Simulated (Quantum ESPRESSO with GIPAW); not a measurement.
**BN: NMR parameters from first principles**

Wanted: NMR shieldings for each site of BN.

Calculated with Quantum ESPRESSO with GIPAW 8.0dev (patched build); DFT, PBEsol, plane-wave PAW (pslibrary 1.0.0 recipes), scalar-relativistic, GIPAW; a patched development version of the program.

## Step 1: The starting structure

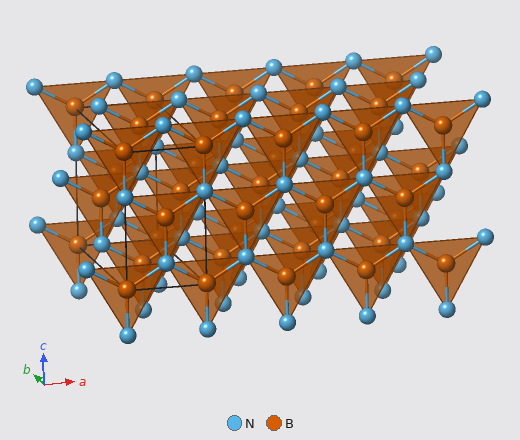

The cell as given, slightly off an axis (nitrogen blue, boron orange). 4×1×1 cells are drawn. This picture shows the conventional cell, with its axes. Some periodic images of atoms are drawn too.

The cell is a computed entry of the Materials Project; it need not be the form that is stable at ambient conditions.

This structure had its atoms relaxed beforehand (DFT, PBEsol, plane-wave PAW (pslibrary 1.0.0 recipes), Quantum ESPRESSO with GIPAW), starting from the database entry, since shieldings follow bond lengths closely.

## Step 2: Ground state

The shielding is a linear response of the occupied states, which this run provides. It is converged far beyond what an energy needs, since the response uses the wavefunctions themselves. No empty states are asked for: the response is solved without them. The mesh has a spacing of 0.28 Å⁻¹ at most. The PAW files were made with ld1.x from the pslibrary 1.0.0 recipes, with GIPAW reconstruction switched on.

Input file scf.in:

```
&control
  calculation = 'scf'
  prefix = 'x'
  outdir = './tmp/'
  pseudo_dir = './'
/
&system
  ibrav = 0
  nat = 2
  ntyp = 2
  ecutwfc = 55
  ecutrho = 340
  nbnd = 4
  nosym = .true.
/
&electrons
  conv_thr = 1.0d-10
  mixing_beta = 0.7
  electron_maxstep = 100
/
ATOMIC_SPECIES
  N 14.007 N.pbesol-n-kjpaw_psl.1.0.0-gipaw.UPF
  B 10.810 B.pbesol-n-kjpaw_psl.1.0.0-gipaw.UPF
CELL_PARAMETERS angstrom
  2.50804092 0.00000000 0.00000000
  -1.24671076 2.17623104 0.00000000
  -0.63066508 -1.08811552 3.02254000
ATOMIC_POSITIONS crystal
  N 0.65714926 0.32483188 0.99338673
  B 0.99099974 0.99105212 -0.00658173
K_POINTS automatic
  11 11 11 0 0 0
```

Run with:

```console
$ mpirun -np 4 pw.x -nk 4 -in scf.in > scf.out
```

Log:

```text
[...]
as large as its charge; the limit is 4.5
     Functions over the limit replaced by smooth ones with the moment of the charge, as mend_augmentation asks: 2
     This moves results (see INPUT_PW). Waves and levels in the save fit builds from 8.0dev_s219 on

     bravais-lattice index     =            0
     lattice parameter (alat)  =       4.7395  a.u.
     unit-cell volume          =     111.3290 (a.u.)^3
     number of atoms/cell      =            2
     number of atomic types    =            2
     number of electrons       =         8.00
     number of Kohn-Sham states=            4
     kinetic-energy cutoff     =      55.0000  Ry
     charge density cutoff     =     340.0000  Ry
     scf convergence threshold =      1.0E-10
     mixing beta               =       0.7000
     number of iterations used =            8  plain     mixing
     Exchange-correlation= SLA-PW-PSX-PSC
                           (   1   4  10   8   0   0   0)
[...]
N                 5.00    14.00700     N ( 1.00)
     B                 3.00    10.81000     B ( 1.00)

     No symmetry found
[...]
number of k points=   666

     Number of k-points >= 100: set verbosity='high' to print them.

     Dense  grid:    11749 G-vectors     FFT dimensions: (  27,  27,  40)

     Smooth grid:     6119 G-vectors     FFT dimensions: (  24,  24,  30)

     Check: negative core charge=   -0.000006

     Initial potential from superposition of free atoms

     starting charge       7.9997, renormalised to       8.0000
     Starting wfcs are    8 randomized atomic wfcs

     Self-consistent Calculation

     iteration #  1     ecut=    55.00 Ry     beta= 0.70
     Davidson diagonalization with overlap
     ethr =  1.00E-02,  avg # of iterations =  2.0

     total energy              =     -39.07089369 Ry
     estimated scf accuracy    <       0.36645493 Ry

     iteration #  2     ecut=    55.00 Ry     beta= 0.70
     Davidson diagonalization with overlap
     ethr =  4.58E-03,  avg # of iterations =  2.7

     total energy              =     -39.17508828 Ry
     estimated scf accuracy    <       0.14759794 Ry

     iteration #  3     ecut=    55.00 Ry     beta= 0.70
     Davidson diagonalization with overlap
     ethr =  1.84E-03,  avg # of iterations =  2.0

     total energy              =     -39.19434784 Ry
     estimated scf accuracy    <       0.00289101 Ry

[...]
negative rho (up, down):  1.830E-05 0.000E+00

[...]
negative rho (up, down):  3.206E-06 0.000E+00

[...]
total energy              =     -39.19660218 Ry
[...]
iteration # 17     ecut=    55.00 Ry     beta= 0.70
     Davidson diagonalization with overlap
     ethr =  9.84E-12,  avg # of iterations =  2.8

     total energy              =     -39.19660218 Ry
     estimated scf accuracy    <          2.2E-10 Ry

     iteration # 18     ecut=    55.00 Ry     beta= 0.70
     Davidson diagonalization with overlap
     ethr =  2.78E-12,  avg # of iterations =  1.9

     End of self-consistent calculation
     [one-electron energies left out]

!    total energy              =     -39.19660218 Ry
     total all-electron energy =      -158.764238 Ry
     estimated scf accuracy    <          1.3E-11 Ry

     The total energy is the sum of the following terms:
     one-electron contribution =      -4.36271874 Ry
     hartree contribution      =       6.80467303 Ry
     xc contribution           =      -8.72071093 Ry
     ewald contribution        =     -20.31189730 Ry
     one-center paw contrib.   =     -12.60594825 Ry

     convergence has been achieved in  18 iterations
[...]
JOB DONE.
```

Run time: 19 s. Hardware: 4 MPI ranks of Arm Neoverse V1, shared host; peak memory 0.23 GiB.

It converged in 18 cycles to an estimated accuracy of 1e-11 Ry, on 666 irreducible k-points.

## Step 3: Magnetic response

A uniform field breaks periodicity, so gipaw.x applies it as a wave of small q and takes the limit. It solves for the first-order states, builds the induced current and gets the field at each nucleus by Biot–Savart; the PAW spheres add what the smooth waves miss near the nuclei. pawproj makes the reconstruction use the PAW data sets' own projectors.

Input file nmr.in:

```
&inputgipaw
  job = 'nmr'
  prefix = 'x'
  tmp_dir = './tmp/'
  restart_mode = 'from_scratch'
  verbosity = 'low'
  q_gipaw = 0.01
  spline_ps = .true.
  conv_threshold = 1.0d-11
  use_nmr_macroscopic_shape = .false.
  pawproj(1) = .true.
  pawproj(2) = .true.
/
```

Run with:

```console
$ mpirun -np 4 gipaw.x -in nmr.in > nmr.out
```

Log:

```text
[banner, memory and clock lines left out]
[a note of our patched build left out]

     Parallelizing q-star over 1 images

     IMPORTANT: XC functional enforced from input :
     Exchange-correlation= PBESOL
                           (   1   4  10   8   0   0   0)
     Any further DFT definition will be discarded
     Please, verify this is what you really want

     In N.pbesol-n-kjpaw_psl.1.0.0-gipaw.UPF the largest augmentation function (projectors 1 and 4, L = 1) is 9.4 times
     as large as its charge; the limit is 4.5
     Functions over the limit replaced by smooth ones with the moment of the charge, as in the saved run: 2

     Check: negative core charge=   -0.000006
[...]
alpha_pv=     36.5802 eV

     spline_ps is .false., expect some extrapolation errors

     q-space interpolation up to    66.00 Rydberg

     GIPAW job: nmr
     NMR macroscopic correction: no
[...]
Computing the magnetic susceptibility     isolve=0    ethr=  0.1000E-10
     Starting from scratch
     k-point #    1 of   666      pool #  1    cpu time:       0.7
[...]
End of magnetic susceptibility calculation

     f-sum rule (1st term):
            -7.7933         -0.0001         -0.0000
            -0.0001         -7.7934          0.0000
             0.0000          0.0000         -7.7878

     f-sum rule (2nd term):
            -0.1085          0.0001          0.0000
             0.0001         -0.1084         -0.0000
             0.0000         -0.0000         -0.1139

     f-sum rule (should be    -7.9014):
            -7.9018          0.0000          0.0000
             0.0000         -7.9018         -0.0000
             0.0000         -0.0000         -7.9018

[... susceptibilities left out ...]
     Contributions to the NMR chemical shifts: -------------------------------

     Macroscopic shape contribution in ppm:                    0.00
             0.0000          0.0000          0.0000
             0.0000          0.0000          0.0000
             0.0000          0.0000          0.0000

     Core contribution in ppm:

     Atom  1  N   pos: (  0.245886 -0.149124  1.197170)  core sigma:         235.22
     Atom  2  B   pos: (  0.500017  0.862793 -0.007932)  core sigma:         164.77

     Bare contribution in ppm:

     Atom  1  N   pos: (  0.245886 -0.149124  1.197170)  bare sigma:          -4.37
[...]
Atom  2  B   pos: (  0.500017  0.862793 -0.007932)  bare sigma:         -64.83
[...]
Diamagnetic contribution in ppm:

     Atom  1  N   pos: (  0.245886 -0.149124  1.197170)  dia sigma:           7.37
[...]
Atom  2  B   pos: (  0.500017  0.862793 -0.007932)  dia sigma:           3.35
[...]
Paramagnetic contribution in ppm:

     Atom  1  N   pos: (  0.245886 -0.149124  1.197170)  para sigma:         -91.25
[...]
Atom  2  B   pos: (  0.500017  0.862793 -0.007932)  para sigma:         -41.50
[...]
Paramagnetic US occ-occ contribution in ppm:

     Atom  1  N   pos: (  0.245886 -0.149124  1.197170)  para_oo sigma:          -0.40
[...]
Atom  2  B   pos: (  0.500017  0.862793 -0.007932)  para_oo sigma:          -0.28
[...]
Paramagnetic US L_R Q_R contribution in ppm:

     Atom  1  N   pos: (  0.245886 -0.149124  1.197170)  para_lq sigma:         -49.77
[...]
Atom  2  B   pos: (  0.500017  0.862793 -0.007932)  para_lq sigma:          -3.54
[...]
Total NMR chemical shifts in ppm: ---------------------------------------
     (adopting the Simpson convention for anisotropy and asymmetry)-----------

     Atom  1  N   pos: (  0.245886 -0.149124  1.197170)  Total sigma:          96.81
            21.7506         -5.9222         -0.0002
            -5.9215         14.9722          0.0001
            -0.0001         -0.0000        253.7170

     N       1    anisotropy:    235.36    eta:    0.0870
[...]
Atom  2  B   pos: (  0.500017  0.862793 -0.007932)  Total sigma:          57.97
            45.0531          0.2802          0.0010
             0.2804         45.3570         -0.0002
             0.0004         -0.0000         83.4960

     B       2    anisotropy:     38.29    eta:    0.0250
[...]
```

It took 3.8 min on 4 MPI ranks; peak memory 0.19 GiB.

The f-sum rule is met to 4.0e-4 of 7.9 (0.005 %). Converged shieldings require that this miss be small, but a small miss does not prove them. This build smooths some augmentation functions of the files as it reads them, which, it says, moves results; by how much was not measured here.

From the symmetric part of each tensor, with principal values σ11 ≤ σ22 ≤ σ33: σ_iso is their mean, the span is σ33 − σ11 and the skew 3(σ_iso − σ22)/span. (gipaw.x prints an anisotropy in another convention.)

```
site  atom no.  atoms in cell  σ_iso (ppm)  span (ppm)  skew
   N         1              1         96.8       242.2  0.89
   B         2              1         58.0        38.6  0.97
```

The macroscopic shape term is switched off. For a spherical sample the valence susceptibility of this run would add about 10 ppm to every site, a rough estimate, since the susceptibility converges slowly and lacks part of the PAW terms. Differences within the crystal don't depend on it, but shieldings of different compounds can't be compared to better than a few ppm without it.

In this run the largest span is that of N (site symmetry mm2), with principal values 11.5, 25.2 and 253.7 ppm.

How the isotropic values are made up (ppm). The core part is that of the free atom's core; bare is the current of the smooth valence states; the last two are what the PAW spheres add to the diamagnetic and the paramagnetic current:

```
site   core   bare  reconstruction, dia  reconstruction, para
   N  235.2   -4.4                  7.4                -141.4
   B  164.8  -64.8                  3.3                 -45.3
```

11B also has a quadrupolar coupling here. It is not given: on PAW files the efg job of this gipaw.x leaves out the augmentation charge of neighbouring atoms and can miss by tens of per cent.

## Step 4: NMR parameters by site

Covalently bonded atoms count as neighbours within 1.18 times the sum of their radii. Otherwise a cation's neighbours lie within 1.2 times its shortest bond (1.3 for large cations, each anion's radius taken off where they differ), and an anion's are the cations that count it.

```
site  atom no.  atoms in cell  surroundings  bonds (Å)  σ_iso (ppm)
   N         1              1   bound to B3      1.449         96.8
   B         2              1           BN3      1.449         58.0
```

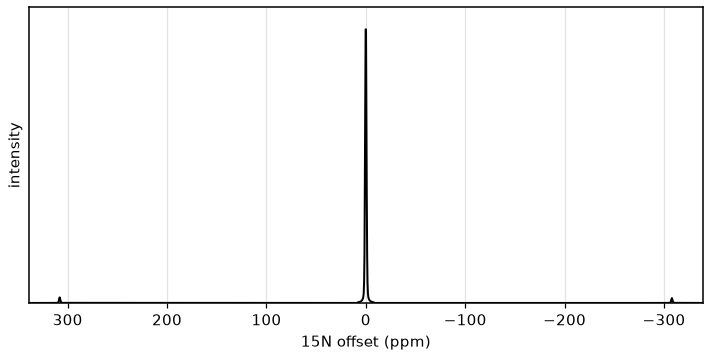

Simulated spectrum: 15N MAS at 12.5 kHz, 9.4 T (40.6 MHz), lines broadened by 1.5 ppm; the axis counts ppm from the isotropic position of N, as −Δσ; rigid lattice, with dipolar and J couplings left out. Lines over 1.5 % of the strongest (ppm: area): 308.0: 0.02, 0.0: 1.00, -308.0: 0.02. Spinning sidebands lie 308.0 ppm apart.

## Step 5: Summary of results

```
11B shielding without shape term : 58.0 ppm
15N shielding without shape term : 96.8 ppm
```

**Reading.** 11B has one site (BN3), with isotropic shielding 58.0 ppm (shape term left out). A shift needs a reference, δ = σ_ref − σ, fixed on measured compounds; for 11B of this kind at this level too few were at hand, or they scattered too widely about a line, so none is given. No sound run at another cutoff or mesh is at hand, so convergence rests on the f-sum rule and on experience with these files. This build of gipaw.x prints that it is not audited and that its numbers are no references by themselves. It also reports spline_ps as false although the input sets it; why was not traced.

[Banner, clock, file and message-heading lines were taken out of the pw.x and gipaw.x logs.]

[Logs are printed without paths, hosts, clocks, repeated set-up lines and the standing remarks that a program may print on its own settings, such as how far it seeks lower states.]

[Hosts, paths, dates, database ids (printed as entryN), source tags and the programs' standing remarks are cut or masked in the printed files.]

[Where no reference line passes its bar on scatter, no shift is given, so a measured shift of this compound may stand uncompared.]
